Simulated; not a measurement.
# Optical response of a layer of PbO (model structure), part 2 of 2

Aim: how much light one layer of PbO (model structure) absorbs, and at which energies. The structure is a model built here, which may or may not match a known phase.

DFT, PBE, plane-wave PAW, default files, scalar-relativistic, independent-particle optical response without local fields.

So far: The starting structure; Relaxation.

### 3. Ground state and bands

The self-consistent density comes first; it also tells whether there is a gap, which decides the occupations and the need for a Drude term.

This step: DFT, PBE, plane-wave PAW, default files, scalar-relativistic, ground state.

The cell differs from the one that the last finished run ended in (c 28.598 → 17.390 Å).

Input file input.yaml:

```yaml
crystal:
  lattice:
    - [4.049035144, 0.0006599935, 0.0]
    - [-0.0006475958, 4.049035146, 0.0]
    - [0.0, 0.0, 17.39]
  atoms:
    - { symbol: Pb, position: [-0.0007487753, 0.0007487753, 0.4312860252] }
    - { symbol: Pb, position: [0.4992512247, 0.5007487753, 0.5687139748] }
    - { symbol: O, position: [0.4992397753, 0.0007602247, 0.5] }
    - { symbol: O, position: [0.9992397753, 0.5007602247, 0.5] }
kpoints:
  mp_grid: { grid: [7, 7, 1] }
  band_path:
    path: [[0.5, 0.5, 0.0], [0.0, 0.0, 0.0], [0.0, 0.5, 0.0], [0.5, 0.5, 0.0]]
    npoints: 20
scf:
  occupations: { method: fermi_dirac, width: 0.05 }
  n_extra_bands: 8
hamiltonian:
  xc: pbe
  pseudopotentials: { kind: paw }
output:
  forces: true
  stress: true
  populations: true
  write_bands: true
  write_density: true
  write_potential: true
  elf: true
  volumetric_format: npy
```

Command:

```console
dft run input.yaml --threads 4 --pin off --max-ram 8192MiB --backend cpu --events-out ev --progress --plain --runs-dir out
```

Numbers of over 12 decimals in the logs are rounded to 6 here.

Log:

```text
Warning: the atoms were moved onto the symmetric positions of the space group found under crystal.symmetry.tolerance 1.0e-5 (fractional; no operation is sought that the atoms, as they stand in a round, miss by more than twice it, and no atom is moved by as much as it), and the run uses the moved positions. Before a round's move an operation carried an atom to 6.56e-5 Å from where it should land, the largest such dist [...]
[...]
Crystal: 4 atoms, lattice volume = 285.104 Å³
Basis set: ecut = 420 eV, 5587 PW (Γ), exchange–correlation on 60×60×240 points (8 copies of the dense FFT grid, shifted against one another)
Bands: 28, of which v1, the nominal top of the filled ones, is band 20 counted from 1 (19 counted from 0)
Symmetry: 16 space group operations
[...]
k-points: 10 of 49
[...]
SCF iter   1: F=—  HF=-24947.086130 eV  |F-HF|=—  |Δ(HF+E_count)|=         —  Δρ=1.15e-3  dr2=6.95e-3  ethr=1.77e-3  ⟨swp⟩=7.9  Hψ=1553  notcnv=0
[...]
SCF iter   7: F=-24947.090584 eV  HF=-24947.090584 eV  |F-HF|=5.79e-9  |Δ(HF+E_count)|=   3.39e-7  Δρ=1.52e-6  dr2=9.12e-9  ethr=2.50e-10  ⟨swp⟩=17.5  Hψ=2432  notcnv=0
SCF 1 converged in 7 iterations: F = -24947.090584 eV  dr2 = 9.12e-9
[...]
NSCF: frozen V_eff on 61 k-points
WARN: The output density's exchange-correlation potential varies sharply where the density is thin. Do not read a vacuum level from v_tot or v_xc, or from such a field of the output density. On a cell that repeats whose density bears no net charge and no dipole along the vacuum's axis use v_es (v_loc + v_h of the components); under efield.dipole_correction with no amplitude use v_es + v_field, which holds any externa [...]
SCF converged after 7 iterations
Free energy (F): -24947.090584 eV
[...]
Internal energy: -24947.090584 eV  (E = F + TS)
E sigma→0 (E₀):  -24947.090584 eV
Fermi energy:    0.273126 eV
[...]
--- Forces (eV/Å), atoms counted from 1 ---
  atom   1  Pb    -0.00000000    -0.00000000     0.00021115
  atom   2  Pb    -0.00000000    -0.00000000    -0.00021115
  atom   3  O      0.00000000     0.00000000     0.00000000
  atom   4  O      0.00000000     0.00000000     0.00000000
  max |Σ_I F_I| component: 5.55e-17 eV/Å
--- Stress (GPa, compression-positive) ---
        0.005764       0.000000       0.000000
        0.000000       0.005764       0.000000
        0.000000       0.000000      -0.000827
  P = ⅓ Tr σ = 0.0036 GPa (0.036 kbar)
--- Band table (eV; the first three rows and the last of 10) ---
  k-point 0: bands = [... 16 lower, -2.0910, -2.0555, -2.0555, -1.0068, 1.4949, 1.5041, 3.4555, 3.8082, ... 4 higher]
  k-point 1: bands = [... 16 lower, -2.3998, -2.1859, -2.0048, -1.0242, 1.8482, 1.9016, 3.5711, 3.8340, ... 4 higher]
  k-point 2: bands = [... 16 lower, -2.7354, -2.5434, -2.1243, -1.1332, 2.5444, 2.6102, 2.9143, 3.9230, ... 4 higher]
  k-point 9: bands = [... 16 lower, -2.3234, -2.0948, -1.6710, -1.4633, 2.1152, 2.3741, 4.0198, 4.2108, ... 4 higher]
--- Löwdin populations: 4 sites ---
  site symbol       q [e]
     0     Pb     13.1736
     1     Pb     13.1736
     2      O      6.7547
     3      O      6.7547
  spilling = 0.003586 (of n_electrons = 40.000000)
```

Wall time 2.2 s (4 threads of Intel Xeon 6975P-C (Granite Rapids), shared host); peak memory 0.82 GiB; 7.8 s of CPU time.

Read-outs, printed or worked out from the files:

```
free energy                  : -24947.0906 eV
Fermi energy                 : 0.2731 eV
gap by band count            : 2.502 eV
electrons                    : 40
symmetry operations          : 16
gap on the k-mesh            : 2.502 eV
gap on the path              : 2.502 eV
least direct gap on the path : 2.502 eV
```

There is a gap, 2.50 eV on the path, so no carriers' term is needed.

The electronic bands at the labelled points (eV, zero at the Fermi level; v1 is the highest filled band, c1 the lowest empty one):

```csv
point,v4,v3,v2,v1,c1,c2,c3,c4
M,-2.56,-2.56,-1.72,-1.72,1.89,1.89,3.90,3.90
Γ,-2.36,-2.33,-2.33,-1.28,1.22,1.23,3.18,3.54
X,-3.58,-3.58,-1.93,-1.93,2.09,2.09,3.56,3.56
M,-2.56,-2.56,-1.72,-1.72,1.89,1.89,3.90,3.90
```

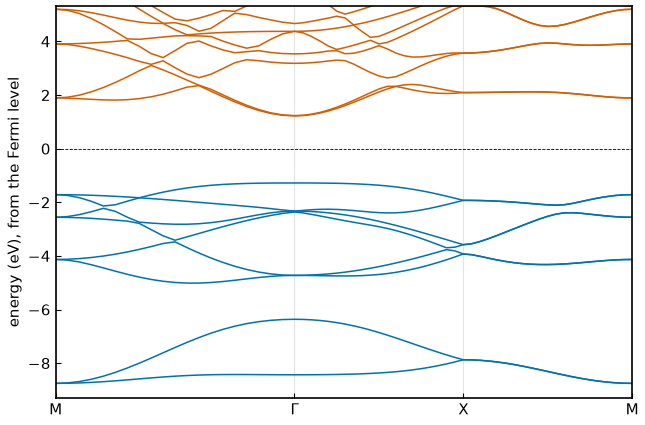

Electronic bands along the path; lines of filled and empty bands in two colours.

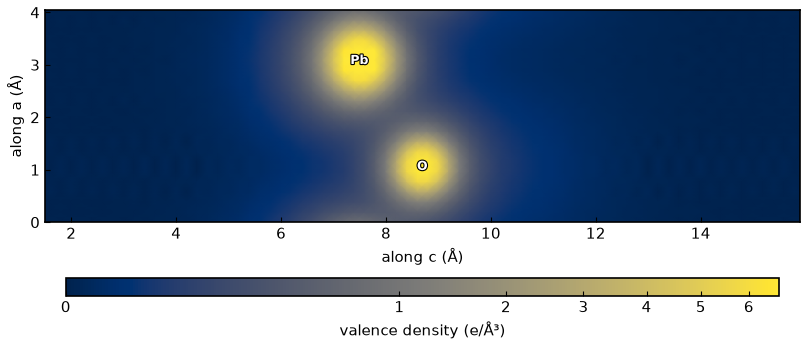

Valence density in the ca plane at fractional y = 0.001, with atoms of Pb and O within 0.2 Å of it. It is the smooth field of the valence electrons, not physical close to the nuclei. The map starts off the cell's origin, so that atoms lie inside it. The colour scale is stretched toward low values. The far vacuum is left out of the map.

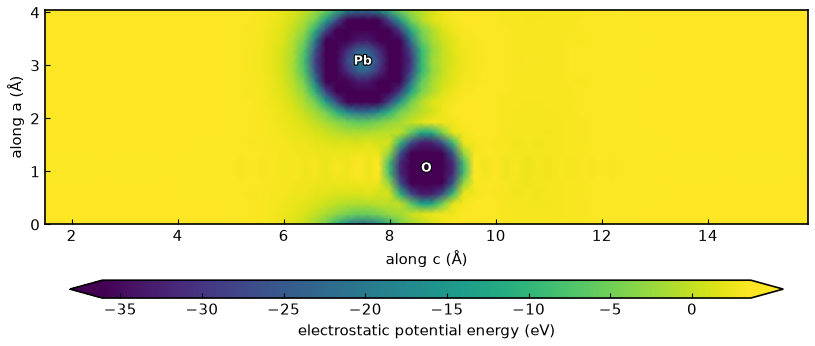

Electrostatic potential energy in the ca plane at fractional y = 0.001, with atoms of Pb and O within 0.2 Å of it. With pseudopotentials it is smooth inside the atoms' cores, unlike the true potential. The map starts off the cell's origin, so that atoms lie inside it. The far vacuum is left out of the map.

### 4. Spectrum

The spectrum is a sum over vertical transitions between filled and empty bands at the fixed density, so many empty bands are needed.

This step: DFT, PBE, plane-wave PAW, default files, scalar-relativistic, independent-particle optical response without local fields.

input.yaml, the sections that differ from step 3:

```yaml
kpoints:
  mp_grid: { grid: [7, 7, 1] }
scf:
  occupations: { method: fixed }
output:
  optics:
    e_range: [0, 15]
    de: 0.05
    sigma: 0.1
    nscf_kmesh: { grid: [12, 12, 1] }
    bands: { spectra_wanted_up_to: 15 }
# crystal, hamiltonian: as in step 3
```

Log:

```text
[...]
Crystal: 4 atoms, lattice volume = 285.104 Å³
Basis set: ecut = 420 eV, 5587 PW (Γ)
Bands: 24, of which v1, the nominal top of the filled ones, is band 20 counted from 1 (19 counted from 0)
Symmetry: 16 space group operations
[...]
k-points: 10 of 49
[...]
SCF iter   1: F=—  HF=-24947.086675 eV  |F-HF|=—  |Δ(HF+E_count)|=         —  Δρ=1.12e-3  dr2=6.29e-3  ethr=1.77e-3  ⟨swp⟩=5.0  Hψ=1073  notcnv=0  defer=18
[...]
SCF iter   9: F=-24947.090651 eV  HF=-24947.090651 eV  |F-HF|=1.09e-11  |Δ(HF+E_count)|=  1.82e-11  Δρ=5.15e-8  dr2=9.84e-12  ethr=1.00e-12  ⟨swp⟩=6.7  Hψ=1170  notcnv=0
SCF 1 converged in 9 iterations: F = -24947.090651 eV  dr2 = 9.84e-12
[...]
output.optics: what the bands over the 81 summed would add to eps1, eps2 and the energy-loss function is held between a lower and an upper bound (8 Lanczos steps). eps1, eps2 and their loss function (loss_summed_bands) are given on every row as the summed bands alone make them. Along an axis, on a row where the two bounds hold the loss function to about 1 % of the greater of itself and 0.5 % of |1/eps|, its cell (loss_completed) is given, with the completed eps1 and eps2 that it is formed of (a cell that is left empty reads nan in the table and null in the record). The two bounds hold it so along every axis on all 301 rows up to 15.000 eV. [rest of the remark cut]
SCF converged after 9 iterations
Free energy (F): -24947.090651 eV
[...]
Internal energy: -24947.090651 eV  (E = F + TS)
E sigma→0 (E₀):  -24947.090651 eV
Fermi energy:    -1.007063 eV
[...]
--- Band table (eV; the first three rows and the last of 10) ---
  k-point 0: bands = [... 16 lower, -2.0912, -2.0558, -2.0558, -1.0071, 1.4943, 1.5033, 3.4524, 3.8072]
  k-point 1: bands = [... 16 lower, -2.4000, -2.1861, -2.0050, -1.0244, 1.8475, 1.9007, 3.5694, 3.8323]
  k-point 2: bands = [... 16 lower, -2.7357, -2.5436, -2.1245, -1.1334, 2.5436, 2.6094, 2.9139, 3.9227]
  k-point 9: bands = [... 16 lower, -2.3236, -2.0950, -1.6712, -1.4635, 2.1150, 2.3739, 4.0193, 4.2104]
```

The job ended after 14 s (4 threads; peak memory 1.5 GiB; 52 s of CPU time).

Read-outs, printed or worked out from the files:

```
static polarisability along x                         : 2.129 Å
onset (0.5 % absorbance, or the direct gap if higher) : 3.428 eV
strongest absorbance peak                             : 4.456 eV
peak absorbance                                       : 14.96 %
least direct gap on the mesh                          : 2.501 eV
bands summed                                          : 81
spectra valid up to                                   : 20.92 eV
program's estimate of the k-sum error in Im epsilon   : 0.12 %
electrons in the f-sum                                : 21.58
```

The absorbance of the free sheet, E ∥ x or y has structure finer than the step of the table below, so its rows give means over 1 eV, whole bins alone (the curve runs from 0 to 15 eV). Peaks (eV: height): 4.2: 14.1, 4.5: 14.9, 5.0: 8.78, 5.6: 10.7, 6.3: 12.4, 7.1: 10.5, 8.3: 7.42.

The absorbance of the free sheet, E ∥ x or y by photon energy; means over each step:

```csv
photon energy (eV),"absorbance of the free sheet, E ∥ x or y (%)"
2,0
3,0.114
4,10.2
5,7.70
6,10.3
7,9.57
8,5.79
9,3.96
10,5.49
11,4.79
12,3.52
13,3.55
14,4.09
```

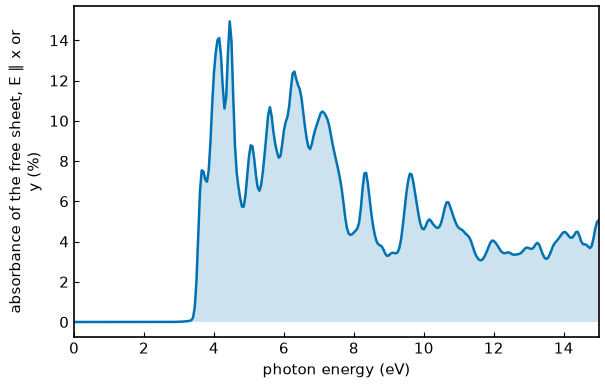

Absorbance of the free sheet, E ∥ x or y against photon energy.

The Im polarisability per area, E ∥ x or y has structure finer than the step of the table below, so its rows give means over 1 eV, whole bins alone (the curve runs from 0 to 15 eV). Peaks (eV: height): 4.1: 6.29, 4.5: 6.25, 5.0: 3.00, 5.6: 3.36, 6.3: 3.56.

The Im polarisability per area, E ∥ x or y by photon energy; means over each step:

```csv
photon energy (eV),"Im polarisability per area, E ∥ x or y (Å)"
2,0
3,0.0528
4,4.48
5,2.66
6,3.01
7,2.39
8,1.21
9,0.722
10,0.919
11,0.722
12,0.478
13,0.445
14,0.478
```

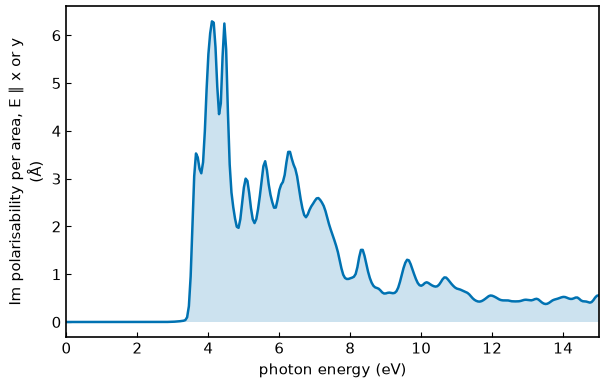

Im polarisability per area, E ∥ x or y against photon energy.

The Re polarisability per area, E ∥ x or y by photon energy:

```csv
photon energy (eV),"Re polarisability per area, E ∥ x or y (Å)"
0,2.13
1,2.21
2,2.51
3,3.50
4,4.71
5,1.13
6,0.822
7,-0.476
8,-0.705
9,-0.442
10,-0.440
11,-0.511
12,-0.315
13,-0.202
14,-0.132
15,-0.104
```

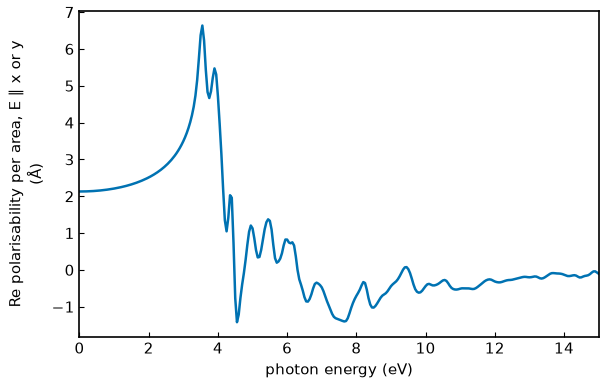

Re polarisability per area, E ∥ x or y, plotted against photon energy.

### 5. Static response with local fields

Perturbation theory gives the static response with local fields and the functional's kernel, and it needs no empty bands.

This step: DFT, PBE, plane-wave PAW, default files, scalar-relativistic, static field response by perturbation theory with local fields.

input.yaml, the sections that differ from step 4:

```yaml
crystal:
  lattice:
    - [4.049035144, 0.0006599935, 0.0]
    - [-0.0006475958, 4.049035146, 0.0]
    - [0.0, 0.0, 17.39]
  atoms:
    - { symbol: Pb, position: [-0.0007487753, 0.0007487753, 0.4312860252] }
    - { symbol: Pb, position: [0.4992512247, 0.5007487753, 0.5687139748] }
    - { symbol: O, position: [0.4992397753, 0.0007602247, 0.5] }
    - { symbol: O, position: [0.9992397753, 0.5007602247, 0.5] }
  periodic: [true, true, false]
dielectric: {}
# kpoints, scf, hamiltonian: as in step 4
# output: removed
```

Log:

```text
[...]
Warning: crystal.symmetry: narrowed to the stabiliser of the run's FFT grids — unitary ops 16 → 2. A dielectric: run reduces its k-points by its symmetry operations and, unless it solves one direction alone, fills in the field directions that it does not solve by them, which is exact only for operations that map its FFT grids onto themselves: under any other, a row that it fills in would bear another direction's share of the grids' error, or an atom's Born charges a like atom's. Excluded: 14 operations. The run can therefore solve more perturbations, solve them on more k-points, or both, and cost more. [rest of the remark cut]
[...]
Crystal: 4 atoms, lattice volume = 468.556 Å³
Basis set: ecut = 420 eV, 9199 PW (Γ), exchange–correlation on 60×60×384 points (8 copies of the dense FFT grid, shifted against one another)
Bands: 24, of which v1, the nominal top of the filled ones, is band 20 counted from 1 (19 counted from 0)
Symmetry: 16 space group operations
k-points: 25 of 49 (irreducible under 1 space group operation, time reversal used)
[...]
SCF iter   1: F=—  HF=-24947.086253 eV  |F-HF|=—  |Δ(HF+E_count)|=         —  Δρ=8.62e-4  dr2=6.52e-3  ethr=1.77e-3  ⟨swp⟩=6.0  Hψ=2913  notcnv=0  defer=49
[...]
SCF iter  10: F=-24947.090645 eV  HF=-24947.090645 eV  |F-HF|=3.64e-11  |Δ(HF+E_count)|=  2.36e-10  Δρ=3.33e-8  dr2=4.30e-12  ethr=1.00e-12  ⟨swp⟩=11.8  Hψ=3298  notcnv=0
SCF 1 converged in 10 iterations: F = -24947.090645 eV  dr2 = 4.30e-12
[...]
DFPT response loops at Γ: preconditioner auto → none (the input reference at scf.mixing.eps_inf says where Resta's filter doesn't serve); β = 0.50; Broyden in place of MSR1
── the response to a field inside a basis, on 8×8×1 k-points: an SCF that follows is theirs, and a resumed run solves both again ──
Bands: 21, of which v1, the nominal top of the filled ones, is band 20 counted from 1 (19 counted from 0)
k-points: 20 of 64 (irreducible under 2 space group operations, time reversal used)
[...]
Eigensolver: Dense (20 Hₖ)
SCF iter   1: F=—  HF=-24947.079554 eV  |F-HF|=—  |Δ(HF+E_count)|=         —  Δρ=9.28e-5  dr2=1.15e-5  ethr=1.00e-1
[...]
SCF iter   4: F=-24947.079554 eV  HF=-24947.079554 eV  |F-HF|=1.71e-8  |Δ(HF+E_count)|=   2.86e-7  Δρ=3.20e-6  dr2=2.53e-8  ethr=7.55e-9
SCF 1 converged in 4 iterations: F = -24947.079554 eV  dr2 = 2.53e-8
[...]
SCF converged after 10 iterations
Free energy (F): -24947.090645 eV
[...]
Internal energy: -24947.090645 eV  (E = F + TS)
E sigma→0 (E₀):  -24947.090645 eV
Fermi energy:    -4.518431 eV
[...]
--- Band table (eV; the first three rows and the last of 25) ---
  k-point 0: bands = [... 16 lower, -5.6025, -5.5671, -5.5671, -4.5184, -2.0179, -2.0058, 0.0198, 0.0788]
  k-point 1: bands = [... 16 lower, -5.9114, -5.6975, -5.5164, -4.5358, -1.6651 (-1.6651°), -1.6074 (-1.6074°), 0.1149, 0.2268]
  k-point 2: bands = [... 16 lower, -6.2471, -6.0549, -5.6359, -4.6447, -0.9697 (-0.9697°), -0.8987 (-0.8987°), -0.5954, 0.4093]
  k-point 24: bands = [... 16 lower, -6.5262, -6.0482, -5.4095, -5.0195, -1.1999, -0.9290, 0.3346, 0.4158]
  ° read free of the cell's end (the report's vacuum.weakly_bound_levels)
--- Dielectric response (ions clamped): 3 representative field directions + reference, inside a basis on a mesh of 64 k-points (Σ response iterations 18) ---
  ε∞ (high-frequency dielectric tensor):
        1.832663    -0.000000     0.000000
       -0.000000     1.832663     0.000000
        0.000000     0.000000     1.169411
  α∞ (the layer's polarisability for a field applied outside it; Å, Gaussian; ε∞ is over the cell's 28.580 Å):
        1.893728    -0.000000     0.000000
       -0.000000     1.893728     0.000000
        0.000000     0.000000     0.385292
  Born effective charges Z* (e; rows j = field, columns β = displacement):
    site 0:
         2.97456   -0.00000    0.00000
        -0.00000    2.97456    0.00000
         0.00000    0.00000    0.34526
    site 1:
         2.97456   -0.00000   -0.00000
        -0.00000    2.97456   -0.00000
        -0.00000   -0.00000    0.34526
    site 2:
        -2.97456    0.00000   -0.00000
         0.00000   -2.97456   -0.00000
        -0.00000   -0.00000   -0.34526
    site 3:
        -2.97456    0.00000   -0.00000
         0.00000   -2.97456    0.00000
         0.00000    0.00000   -0.34526
  Z* charge neutrality: 1.013e-3 e pre-enforcement
  solved inside a basis spanned on kpoints, on 8×8×1 k-points, its susceptibility summed on 12×12×2: ε∞ is read to err by 6.3e-3, Z* by 1.9e-2 e (field_mesh: kpoints solves on kpoints); Z* is corrected for what the basis lacks
```

Wall time 29 s (4 threads); peak memory 1.9 GiB.

Read-outs, printed or worked out from the files:

* static polarisability along x: 1.894 Å

Polarisability per area with local fields (Å):

```
1.89 0.00 0.00
0.00 1.89 0.00
0.00 0.00 0.39
```

Diagonal elements. Born, by row:

```csv
atom,Z*xx (e),Z*yy (e),Z*zz (e)
Pb1,2.975,2.975,0.345
Pb2,2.975,2.975,0.345
O3,-2.975,-2.975,-0.345
O4,-2.975,-2.975,-0.345
```

The principal values of the polarisability per area with local fields are 0.39, 1.89 and 1.89 Å.

### 6. Summary of results

| Property | Result |
| --- | --- |
| gap on the path | 2.50 eV |
| least direct gap on the path | 2.50 eV |
| static polarisability along x | 2.13 Å |
| onset (0.5 % absorbance, or the direct gap if higher) | 3.43 eV |
| strongest absorbance peak | 4.46 eV |
| peak absorbance | 15.0 % |
| static polarisability along x (static response with local fields) | 1.89 Å |

At this level (PBE, independent particles) the PbO sheet has a static in-plane polarisability of 2.13 Å (1.89 Å with local fields) and absorbs 0.0 % of green light at normal incidence. The gap on the path is direct, 2.50 eV. The absorbance passes 0.5 % only at 3.43 eV, 0.93 eV above the least direct gap: the lowest transitions are weak or forbidden for this polarisation, or few states take part. In the base run the highest peak of the absorbance is 15.0 % of normally incident light, at 4.46 eV (E ∥ x, up to 15 eV). With local fields and the functional's kernel the static response is 1.89 against 2.13 for independent particles (-11 %). In the base spectrum excitons and phonon-assisted transitions are missing, and so are local fields; PBE gaps are as a rule too small, which pulls the onset down and the polarisability up, while the missing spin-orbit coupling works the other way with such heavy atoms. In the base run ε includes the program's bounded estimate of what the bands above those summed add. Spin-orbit coupling is left out although heavy atoms are present. In the base run the cell is 17.4 Å high, and the in-plane polarisability is (ε − 1) times that height over 4π; a run in another cell uses its own height.

[Logs are printed without paths, hosts, clocks, repeated set-up lines and the standing remarks that a program may print on its own settings, such as how far it seeks lower states.]

[Hosts, paths, dates, database ids (printed as entryN), source tags and the programs' standing remarks are cut or masked in the printed files.]
